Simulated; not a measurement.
**Si_Al in AlN (P6_3mc), charge −1**

Wanted: the geometry of Si_Al at charge −1 in AlN (P6_3mc), and the states that it brings. We take a cell of 72 host atoms with 1 Al taken out and 1 Si put in.

Main program and level: unnamed code; plane-wave PAW DFT, r2SCAN and HSE06; relaxation and single points of a defect supercell at fixed charge in a uniform background.

**1. The starting structure**

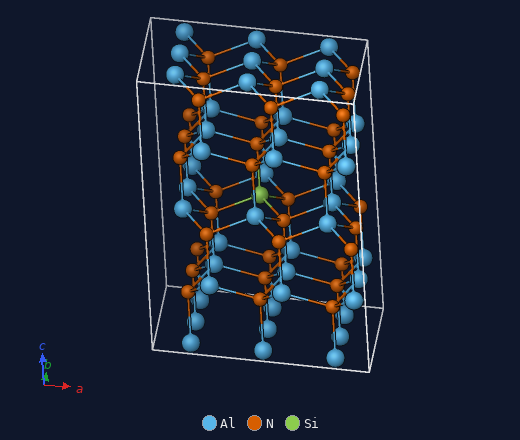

The cell as given, slightly off an axis (aluminium blue, nitrogen orange, silicon green). Some periodic images of atoms are drawn too.

The cell holds 72 atoms: 35 Al, 36 N and 1 Si. Cell: a = 9.320 Å, b = 9.320 Å, c = 9.956 Å, α = 90.0°, β = 90.0°, γ = 120.0°. It derives from AlN (space group P6_3mc). Nearest the centre at fractional (0.444, 0.556, 0.500): Si34 at 0.00 Å, N11 at 1.89 Å, N43 at 1.89 Å, N35 at 1.89 Å, N40 at 1.90 Å, Al9 at 3.07 Å, Al13 at 3.07 Å, Al41 at 3.07 Å. The cell carries charge −1.

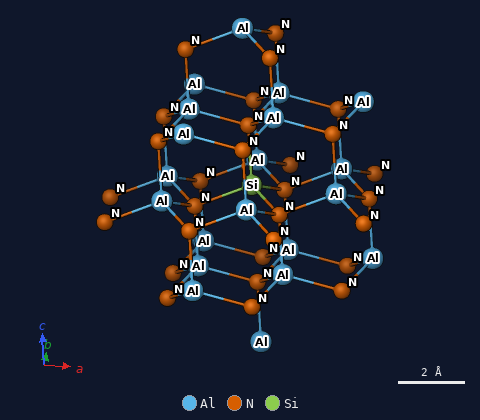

The atoms within 5 Å of the centre.

Coordinates:

```xyz
72
Lattice="9.3196 0.0000 0.0000 -4.6598 8.0710 0.0000 0.0000 0.0000 9.9565" Properties=species:S:1:pos:R:3 pbc="T T T"
Al    1.5533    0.8968    2.4852
Al    0.0000    1.7936    4.9743
N     1.5533    0.8968    4.3848
N     0.0000    1.7936    1.8957
Al    1.5533    0.8968    7.4634
Al    0.0000    1.7936    9.9525
N     1.5533    0.8968    9.3631
N     0.0000    1.7936    6.8739
Al    0.0000    3.5871    2.4852
Al   -1.5533    4.4839    4.9743
N     0.0000    3.5871    4.3848
N    -1.5533    4.4839    1.8957
Al    0.0000    3.5871    7.4634
Al   -1.5533    4.4839    9.9525
N     0.0000    3.5871    9.3631
N    -1.5533    4.4839    6.8739
Al   -1.5533    6.2774    2.4852
Al   -3.1065    7.1742    4.9743
N    -1.5533    6.2774    4.3848
N    -3.1065    7.1742    1.8957
Al   -1.5533    6.2774    7.4634
Al   -3.1065    7.1742    9.9525
N    -1.5533    6.2774    9.3631
N    -3.1065    7.1742    6.8739
Al    4.6598    0.8968    2.4852
Al    3.1065    1.7936    4.9743
N     4.6598    0.8968    4.3848
N     3.1065    1.7936    1.8957
Al    4.6598    0.8968    7.4634
Al    3.1065    1.7936    9.9525
N     4.6598    0.8968    9.3631
N     3.1065    1.7936    6.8739
Al    3.1065    3.5871    2.4852
Si    1.5533    4.4839    4.9743
N     3.1065    3.5871    4.3848
N     1.5533    4.4839    1.8957
Al    3.1065    3.5871    7.4634
Al    1.5533    4.4839    9.9525
N     3.1065    3.5871    9.3631
N     1.5533    4.4839    6.8739
Al    1.5533    6.2774    2.4852
Al    0.0000    7.1742    4.9743
N     1.5533    6.2774    4.3848
N     0.0000    7.1742    1.8957
Al    1.5533    6.2774    7.4634
Al    0.0000    7.1742    9.9525
N     1.5533    6.2774    9.3631
N     0.0000    7.1742    6.8739
Al    7.7663    0.8968    2.4852
Al    6.2130    1.7936    4.9743
N     7.7663    0.8968    4.3848
N     6.2130    1.7936    1.8957
Al    7.7663    0.8968    7.4634
Al    6.2130    1.7936    9.9525
N     7.7663    0.8968    9.3631
N     6.2130    1.7936    6.8739
Al    6.2130    3.5871    2.4852
Al    4.6598    4.4839    4.9743
N     6.2130    3.5871    4.3848
N     4.6598    4.4839    1.8957
Al    6.2130    3.5871    7.4634
Al    4.6598    4.4839    9.9525
N     6.2130    3.5871    9.3631
N     4.6598    4.4839    6.8739
Al    4.6598    6.2774    2.4852
Al    3.1065    7.1742    4.9743
N     4.6598    6.2774    4.3848
N     3.1065    7.1742    1.8957
Al    4.6598    6.2774    7.4634
Al    3.1065    7.1742    9.9525
N     4.6598    6.2774    9.3631
N     3.1065    7.1742    6.8739
```

The host's dielectric constants go in as inputs: (4.49, 4.49, 4.72) for the electrons alone, (8.15, 8.15, 9.65) with the ions, computed on the host (DFPT, PBEsol, on the r2SCAN cell), and a cell off the functional's own equilibrium shifts the ionic part.

The cell's shortest repeat is 9.3 Å.

**2. Geometry, r2SCAN**

Random displacements of about 0.05 Å break the site symmetry at the start, so that the relaxation can reach a distorted minimum if there is one. Forces are taken at one point at (¼, ¼, ¼). The cell holds 1 electron more than the neutral one, with a uniform background that keeps it neutral on the whole.

qm1.relax/input.yaml

```yaml
crystal:
  lattice:
    - [3.10652185, 3.0e-08, 0.0]
    - [-1.55326095, 2.69032682, 0.0]
    - [0.0, 0.0, 4.97823886]
  atoms:
    - { symbol: Al, position: [0.666667, 0.333333, 0.499203] }
    - { symbol: Al, position: [0.333333, 0.666667, 0.999203] }
    - { symbol: "N", position: [0.666667, 0.333333, 0.880797] }
    - { symbol: "N", position: [0.333333, 0.666667, 0.380797] }
  supercell: [3, 3, 2]
  defects: [{ substitution: { at: 33, symbol: Si } }]
total_charge: -1
basis:
  ecutwfc: 500
  xc_grid: 2
hamiltonian:
  xc: r2scan
  pseudopotentials: { kind: paw, paw: { folder: soft_1 } }
kpoints:
  mp_grid: { grid: [1, 1, 1], shift: [0.25, 0.25, 0.25] }
scf:
  occupations: { method: fixed }
  max_iter: 100
output:
  forces: true
  charged_corrections:
    epsilon: [4.49, 4.49, 4.72]
    static_epsilon: [8.15, 8.15, 9.65]
    defect_position: [0.444444, 0.555556, 0.499602]
relax:
  f_tol: 0.02
  max_steps: 60
  random_displacement: { amplitude: 0.05, seed: 8629 }
checkpoint:
  write: "../qm1.relax.run"
  compress: false
  write_wavefunctions: true
  write_every: 100000
```

The run is started by

```sh
dft run input.yaml --threads 8 --pin off --max-ram 18841MiB --backend cpu --events-out ev --progress --plain --runs-dir out
```

Numbers of over 12 decimals in the logs are rounded to 6 here.

Log:

```text
[... repeated set-up lines and file paths are left out, and long positions are rounded to six places ...]
Engine: dft, aarch64-unknown-linux-gnu
Pseudopotentials: kind: paw
Pseudopotential: Al, paw, valence charge 3, recommended cutoff 500 eV (meta_gga), soft_1/Al.paw
Pseudopotential: N, paw, valence charge 5, recommended cutoff 500 eV (meta_gga), soft_1/N.paw
Pseudopotential: Si, paw, valence charge 4, recommended cutoff 500 eV (meta_gga), soft_1/Si.paw
Functional definition: r2SCAN
  parameter k0 = 0.174
  parameter k1 = 0.065
  parameter a1 = 4.9479
  exchange = r2scan_x(k0 = k0, k1 = k1, a1 = a1)
  correlation = r2scan_c
Crystal: 72 atoms, lattice volume = 748.907 Å³
Basis set: ecut = 500 eV, 18913 PW (Γ), exchange–correlation on 144×144×150 points (8 copies of the dense FFT grid, shifted against one another)
Bands: 217, of which v1, the nominal top of the filled ones, is band 145 counted from 1 (144 counted from 0)
Symmetry: 1 space group operations
k-points: 1
Non-local potential: Al, projectors of the file, l = 0: 2, l = 1: 2, l = 2: 1
Non-local potential: N, projectors of the file, l = 0: 2, l = 1: 2, l = 2: 1
Non-local potential: Si, projectors of the file, l = 0: 2, l = 1: 2, l = 2: 1
PAW form: soft (Blöchl's): semilocal exchange-correlation on the pseudo side does not see the compensation charge
PAW frozen core: Al, regenerated for the run's functional (the file was generated under x = pbe(κ = 0.804, μ = 0.219515), c = pbe(β = 0.066725))
PAW frozen core: N, regenerated for the run's functional (the file was generated under x = pbe(κ = 0.804, μ = 0.219515), c = pbe(β = 0.066725))
PAW frozen core: Si, regenerated for the run's functional (the file was generated under x = pbe(κ = 0.804, μ = 0.219515), c = pbe(β = 0.066725))
PAW one-centre angular grid: Al, 302 points (default); XC on 160 Gauss nodes
PAW one-centre angular grid: N, 302 points (default); XC on 160 Gauss nodes
PAW one-centre angular grid: Si, 302 points (default); XC on 160 Gauss nodes
Initial density: superposition of atomic densities (chi_scale 0.1, normalization cell, long waves kept (reshape's long-wave potential 0.03 eV rms))
Initial wavefunctions: pseudopotential atomic-orbital guess
Functional: x = r2scan, c = r2scan; τ floored in thin density (d = 2e-4 eV/Å³)
SCF iter   1: F=—  HF=-33540.857148 eV  |F-HF|=—  |Δ(HF+E_count)|=         —  Δρ=1.31e-1  dr2=1.61e2  dr2_τ=1.91e1  ethr=3.10e-3  ⟨swp⟩=4.0  Hψ=685  notcnv=0  defer=68
preconditioner: auto → Resta (q_TF=auto, 2.329 Å⁻¹)  ε∞=3.3  [insulator: Δε(μ)=0.660 eV  Ē_g=15.204 eV  n_scr=156 (ndim 8)  ℏωp=23.1 eV  f_vac=0.000  ε∞_Penn≈3.3]
SCF iter   2: F=—  HF=-33502.213624 eV  |F-HF|=—  |Δ(HF+E_count)|=    3.86e1  Δρ=4.67e-2  dr2=1.07e1  dr2_τ=3.69e0  ethr=3.10e-3  ⟨swp⟩=4.0  Hψ=489  notcnv=0  defer=67
SCF iter   3: F=—  HF=-33505.823013 eV  |F-HF|=—  |Δ(HF+E_count)|=    3.61e0  Δρ=2.44e-2  dr2=2.86e0  dr2_τ=1.52e-1  ethr=3.10e-3  ⟨swp⟩=3.0  Hψ=339  notcnv=0  defer=67
SCF iter   4: F=—  HF=-33506.326853 eV  |F-HF|=—  |Δ(HF+E_count)|=   5.04e-1  Δρ=9.37e-3  dr2=1.71e0  dr2_τ=4.68e-2  ethr=9.87e-4  ⟨swp⟩=4.0  Hψ=303  notcnv=0  defer=70
SCF iter   5: F=—  HF=-33506.159955 eV  |F-HF|=—  |Δ(HF+E_count)|=   1.67e-1  Δρ=2.57e-3  dr2=8.17e-2  dr2_τ=3.63e-3  ethr=5.91e-4  ⟨swp⟩=3.0  Hψ=229  notcnv=0  defer=70
SCF iter   6: F=—  HF=-33506.157896 eV  |F-HF|=—  |Δ(HF+E_count)|=   2.06e-3  Δρ=1.21e-3  dr2=2.03e-2  dr2_τ=6.28e-4  ethr=2.82e-5  ⟨swp⟩=4.0  Hψ=264  notcnv=0  defer=70
SCF iter   7: F=—  HF=-33506.157194 eV  |F-HF|=—  |Δ(HF+E_count)|=   7.02e-4  Δρ=4.84e-4  dr2=1.80e-3  dr2_τ=1.10e-4  ethr=6.99e-6  ⟨swp⟩=3.0  Hψ=155  notcnv=0  defer=70
SCF iter   8: F=—  HF=-33506.157125 eV  |F-HF|=—  |Δ(HF+E_count)|=   6.87e-5  Δρ=1.84e-4  dr2=4.22e-4  dr2_τ=2.29e-5  ethr=6.19e-7  ⟨swp⟩=2.0  Hψ=328  notcnv=0  defer=70
SCF iter   9: F=—  HF=-33506.157143 eV  |F-HF|=—  |Δ(HF+E_count)|=   1.78e-5  Δρ=4.78e-5  dr2=2.29e-5  dr2_τ=1.37e-6  ethr=1.45e-7  ⟨swp⟩=2.0  Hψ=259  notcnv=0  defer=70
SCF iter  10: F=—  HF=-33506.157145 eV  |F-HF|=—  |Δ(HF+E_count)|=   2.08e-6  Δρ=2.82e-5  dr2=1.15e-5  dr2_τ=3.46e-7  ethr=3.45e-9  ⟨swp⟩=4.0  Hψ=512  notcnv=0
SCF iter  11: F=-33506.157145 eV  HF=-33506.157145 eV  |F-HF|=6.80e-7  |Δ(HF+E_count)|=   1.09e-7  Δρ=9.58e-6  dr2=1.57e-6  dr2_τ=3.29e-8  ethr=3.45e-9  ⟨swp⟩=4.0  Hψ=512  notcnv=0
SCF 1 converged in 11 iterations: F = -33506.157145 eV  dr2 = 1.57e-6
  greatest PAW one-centre occupation: 0.805 electrons in one spin orbital (limit 2), on the N atom at site 42 (counted from 0), in its partial waves of l = 0
relax step   1: F+E_penalty+E_count = -33506.15714451 eV  Δ(F+E_penalty+E_count) = +0.000e0 eV  max|allowed force component| = 1.680e0 eV/Å  Δτ_max = 0.0000 Å  (11 SCF iters, dr2 threshold 1.00e-5 eV, accepted)
[... the SCF cycles and remarks between the steps are left out from here to the last step ...]
relax step   2: F+E_penalty+E_count = -33507.54402725 eV  Δ(F+E_penalty+E_count) = -1.387e0 eV  max|allowed force component| = 9.776e-1 eV/Å  Δτ_max = 0.0602 Å  (6 SCF iters, dr2 threshold 1.00e-4 eV, accepted)
relax step   3: F+E_penalty+E_count = -33508.49047313 eV  Δ(F+E_penalty+E_count) = -9.464e-1 eV  max|allowed force component| = 1.576e0 eV/Å  Δτ_max = 0.2000 Å  (6 SCF iters, dr2 threshold 5.97e-5 eV, accepted)
relax step   4: F+E_penalty+E_count = -33509.11828448 eV  Δ(F+E_penalty+E_count) = -6.278e-1 eV  max|allowed force component| = 1.631e0 eV/Å  Δτ_max = 0.1951 Å  (6 SCF iters, dr2 threshold 1.00e-4 eV, accepted)
relax step   5: F+E_penalty+E_count = -33509.06926996 eV  Δ(F+E_penalty+E_count) = +4.901e-2 eV  max|allowed force component| = 2.283e0 eV/Å  Δτ_max = 0.1466 Å  (6 SCF iters, dr2 threshold 1.00e-4 eV, rejected (line search))
relax step   6: F+E_penalty+E_count = -33509.58697949 eV  Δ(F+E_penalty+E_count) = -4.687e-1 eV  max|allowed force component| = 8.570e-1 eV/Å  Δτ_max = 0.0703 Å  (8 SCF iters, accepted)
relax step   7: F+E_penalty+E_count = -33509.76286461 eV  Δ(F+E_penalty+E_count) = -1.759e-1 eV  max|allowed force component| = 4.049e-1 eV/Å  Δτ_max = 0.1000 Å  (6 SCF iters, dr2 threshold 1.00e-4 eV, accepted)
relax step   8: F+E_penalty+E_count = -33509.81031179 eV  Δ(F+E_penalty+E_count) = -4.745e-2 eV  max|allowed force component| = 2.718e-1 eV/Å  Δτ_max = 0.0543 Å  (5 SCF iters, dr2 threshold 3.66e-5 eV, accepted)
relax step   9: F+E_penalty+E_count = -33509.83828743 eV  Δ(F+E_penalty+E_count) = -2.798e-2 eV  max|allowed force component| = 2.233e-1 eV/Å  Δτ_max = 0.0501 Å  (5 SCF iters, dr2 threshold 1.65e-5 eV, accepted)
relax step  10: F+E_penalty+E_count = -33509.86534824 eV  Δ(F+E_penalty+E_count) = -2.706e-2 eV  max|allowed force component| = 2.025e-1 eV/Å  Δτ_max = 0.0780 Å  (5 SCF iters, dr2 threshold 2.25e-5 eV, accepted)
relax step  11: F+E_penalty+E_count = -33509.56034477 eV  Δ(F+E_penalty+E_count) = +3.050e-1 eV  max|allowed force component| = 1.537e0 eV/Å  Δτ_max = 0.0744 Å  (6 SCF iters, dr2 threshold 2.77e-5 eV, rejected (line search))
relax step  12: F+E_penalty+E_count = -33509.87547177 eV  Δ(F+E_penalty+E_count) = -1.012e-2 eV  max|allowed force component| = 6.570e-2 eV/Å  Δτ_max = 0.0372 Å  (7 SCF iters, accepted)
relax step  13: F+E_penalty+E_count = -33509.87625412 eV  Δ(F+E_penalty+E_count) = -7.824e-4 eV  max|allowed force component| = 3.820e-2 eV/Å  Δτ_max = 0.0076 Å  (5 SCF iters, dr2 threshold 4.54e-7 eV, accepted)
SCF iter   1: F=—  HF=-33509.877035 eV  |F-HF|=—  |Δ(HF+E_count)|=         —  Δρ=1.45e-4  dr2=2.12e-4  dr2_τ=5.88e-4  ethr=5.35e-7  ⟨swp⟩=4.0  Hψ=422  notcnv=0  defer=70
SCF iter   2: F=—  HF=-33509.876994 eV  |F-HF|=—  |Δ(HF+E_count)|=   4.16e-5  Δρ=7.74e-5  dr2=5.29e-5  dr2_τ=1.02e-6  ethr=7.31e-8  ⟨swp⟩=2.0  Hψ=334  notcnv=0  defer=66
SCF iter   3: F=—  HF=-33509.876464 eV  |F-HF|=—  |Δ(HF+E_count)|=   5.30e-4  Δρ=2.13e-5  dr2=2.70e-6  dr2_τ=6.51e-7  ethr=1.83e-8  ⟨swp⟩=2.0  Hψ=290  notcnv=0  defer=66
SCF iter   4: F=—  HF=-33509.876464 eV  |F-HF|=—  |Δ(HF+E_count)|=   1.09e-7  Δρ=6.83e-6  dr2=2.44e-7  dr2_τ=2.25e-8  ethr=9.30e-10  ⟨swp⟩=2.0  Hψ=293  notcnv=0  defer=66
SCF iter   5: F=-33509.876464 eV  HF=-33509.876464 eV  |F-HF|=3.97e-9  |Δ(HF+E_count)|=   9.96e-8  Δρ=1.67e-6  dr2=2.15e-8  dr2_τ=2.48e-9  ethr=3.45e-11  ⟨swp⟩=4.0  Hψ=620  notcnv=0
SCF 14 converged in 5 iterations: F = -33509.876464 eV  dr2 = 2.15e-8
relax step  14: F+E_penalty+E_count = -33509.87646364 eV  Δ(F+E_penalty+E_count) = -2.095e-4 eV  max|allowed force component| = 1.139e-2 eV/Å  Δτ_max = 0.0024 Å  (5 SCF iters, accepted)
NSCF: frozen V_eff on 1 k-points
the band table was solved once a step of the walk had ended and its energy, with any forces and stress, was formed, with the checks that follow a solve (1194 applications of the Hamiltonian). They found nothing against the state; [...]
iter 1 solved again at ethr=7.41e-12 eV; its pass at ethr=3.10e-3 eV (dr2=2.15e-8 eV) is discarded
SCF iter   1: F=—  HF=-33509.876464 eV  |F-HF|=—  |Δ(HF+E_count)|=         —  Δρ=1.67e-6  dr2=2.15e-8  dr2_τ=2.48e-9  ethr=7.41e-12  ⟨swp⟩=1.0  Hψ=604  notcnv=0
SCF iter   2: F=-33509.876464 eV  HF=-33509.876464 eV  |F-HF|=1.72e-9  |Δ(HF+E_count)|=  2.91e-11  Δρ=8.63e-7  dr2=5.52e-9  dr2_τ=3.60e-10  ethr=7.41e-12  ⟨swp⟩=3.0  Hψ=476  notcnv=0
SCF 15 converged in 2 iterations: F = -33509.876464 eV  dr2 = 5.52e-9
NSCF: frozen V_eff on 1 k-points
the band table was solved once a step of the walk had ended and its energy, with any forces and stress, was formed, with the checks that follow a solve (786 applications of the Hamiltonian). They found nothing against the state; [...]
SCF converged after 2 iterations
Free energy (F): -33509.876464 eV
Harris-Foulkes:  -33509.876464 eV  (|F-HF|=1.72e-9)
Internal energy: -33509.876464 eV  (E = F + TS)
E sigma→0 (E₀):  -33509.876464 eV
Fermi energy:    10.266809 eV
--- Per-component energies (eV) ---
  E_band       = 423.014581
  E_kinetic    = 5716.450150
  E_local      = -7589.626689  (includes V_loc(G=0)·N_el)
  E_nonlocal   = 1585.187981
  E_hartree    = 2823.834268
  E_xc         = -3495.371532
  E_vxc        = -4279.740030  (∫ρ·V_xc dr)
  E_paw        = -21823.781099  (= ΣΔE_a)
  E_vpaw       = -885.222203  (= ΣTr[D̂ρ^β])
  E_aug_tail   = 0.000434  (compensation charges beyond the density's cutoff)
  E_vtau       = 228.296436  (kinetic-family band-sum trace: ∫τ·v_τ [+ j·A + Jᵃ·Aᵃ] dr)
  E_ewald      = -10723.325426
  E_core_change = -3.244549  (= ΣΔE_core)
  E_smearing   = -0.000000  (= −TS)
  E_closure    = 0.000000  (closes the sum)
  E_deformation_potential = -17.244531  (in the stress; not in F)
  Σ components = -33509.876464   (vs F -33509.876464, Δ=0.00e0)
--- Forces (eV/Å), atoms counted from 1 ---
  atom   1  Al     0.00177466     0.00021826    -0.00323162
  atom   2  Al     0.00142729     0.00124609     0.00085770
  [... 6 atoms left out ...]
  atom   9  Al    -0.00464633     0.00062292    -0.00242535
  [... 1 atom left out ...]
  atom  11  N     -0.00303806    -0.00237505     0.00050232
  [... 1 atom left out ...]
  atom  13  Al     0.00101563    -0.00127181     0.00169250
  [... 19 atoms left out ...]
  atom  33  Al     0.00040028    -0.00203427     0.00153939
  atom  34  Si    -0.00231428     0.00191873     0.00917902
  atom  35  N     -0.00066734    -0.00124406     0.00570122
  [... 4 atoms left out ...]
  atom  40  N      0.00217759     0.00251672    -0.00438140
  atom  41  Al    -0.00152280     0.00063116    -0.00241013
  [... 1 atom left out ...]
  atom  43  N      0.00116986    -0.00291431     0.00141238
  [... 1 atom left out ...]
  atom  45  Al     0.00095677    -0.00498975    -0.00145352
  [... 27 atoms left out ...]
  max |Σ_I F_I| component: 3.06e-2 eV/Å
--- Charged-cell corrections in eV (Makov–Payne, q = -1.000 e, ε = [8.150, 8.150, 9.650]) ---
  F (periodic)     = -33509.876464  (uncorrected; the corrections below are reported, never added to it)
  E_corr1          = +0.262777  (monopole, q²α_M/2ε̄L, of the cell on which ε is isotropic)
  F Makov-Payne    = -33509.613686  (F + E_corr1; no measured alignment; for a localised charge, not one spread in a band: unchecked)
  no potential alignment in this run, which stands beside a crystal: run the host's input off dft write-host-input, and read the two finished runs by dft place-levels (neither reads a slab, a wire or a sheet, whose cell leaves a vacuum)
--- Band table (eV) ---
  k-point 0: bands = ["-8.8882", "-8.5876", "-8.4778", "-8.3647", [... 209 left out ...] "17.7987", "17.8320", "17.9127", "18.1537"]
--- Relaxed structure (14 steps of the walk, 12 accepted, 0 SCFs on fresh bases) ---
  F+E_penalty+E_count = -33509.87646364 eV   max|allowed force component| = 1.139e-2 eV/Å
  atoms:
    - { symbol: Al, position: [0.221223, 0.108885, 0.246624] }
    - { symbol: Al, position: [0.131127, 0.228329, 0.505517] }
    [... 6 atoms left out ...]
    - { symbol: Al, position: [0.224682, 0.448454, 0.246008] }
    [... 1 atom left out ...]
    - { symbol: N, position: [0.226066, 0.456760, 0.433787] }
    [... 1 atom left out ...]
    - { symbol: Al, position: [0.219064, 0.440757, 0.752118] }
    [... 19 atoms left out ...]
    - { symbol: Al, position: [0.557245, 0.448189, 0.245786] }
    - { symbol: Si, position: [0.404832, 0.476256, 0.519231] }
    - { symbol: N, position: [0.563841, 0.455975, 0.433289] }
    [... 4 atoms left out ...]
    - { symbol: N, position: [0.444472, 0.555377, 0.689961] }
    - { symbol: Al, position: [0.555873, 0.778295, 0.256871] }
    [... 1 atom left out ...]
    - { symbol: N, position: [0.559847, 0.786602, 0.441825] }
    [... 1 atom left out ...]
    - { symbol: Al, position: [0.556257, 0.779145, 0.744840] }
    [... 27 atoms left out ...]
```

Wall time 74 s (8 threads of Arm Neoverse V2, shared host); peak memory 1.7 GiB.

(Continued in part 2 of 2.)

[Logs are printed without paths, hosts, clocks, repeated set-up lines and the standing remarks that a program may print on its own settings, such as how far it seeks lower states.]

[Hosts, paths, dates, database ids (printed as entryN), source tags and the programs' standing remarks are cut or masked in the printed files.]

[A defect's name tells the site on which it was built; relaxed atoms can leave that site.]

[For some hosts the program warned that the k-mesh of the response run may be too coarse for force constants and the static dielectric constant; such warnings are not shown here.]
